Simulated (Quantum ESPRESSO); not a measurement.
# How the atoms sit in YPt

YPt in the orthorhombic space group Pnma; a = 6.911 Å, b = 4.487 Å and c = 5.506 Å. Cell and atoms were relaxed with PBEsol in Quantum ESPRESSO.

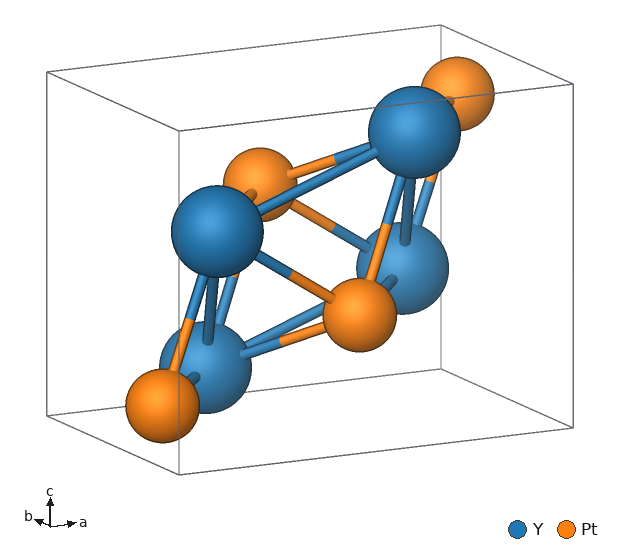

Thin lines mark the conventional cell.

Each Y has eight Y and seven Pt neighbours, seven at 2.85–2.98 Å and eight at 3.66–3.70 Å. Around each Pt lie seven Y, one at 2.85 Å and six at 2.95–2.98 Å.

With 4 formula units in a cell of 170.8 Å³ the density is 11.05 g/cm³. Whether YPt takes this structure at room conditions isn't tested here.

The run (Quantum ESPRESSO's pw.x, cell relaxation, PBEsol, YPt, 8 atoms, k-mesh 4×6×4, cutoff 612.3 eV) took 6.6 min on 8 MPI ranks of Arm Neoverse V2, shared host.

[This study's Quantum ESPRESSO runs used version 7.5.]
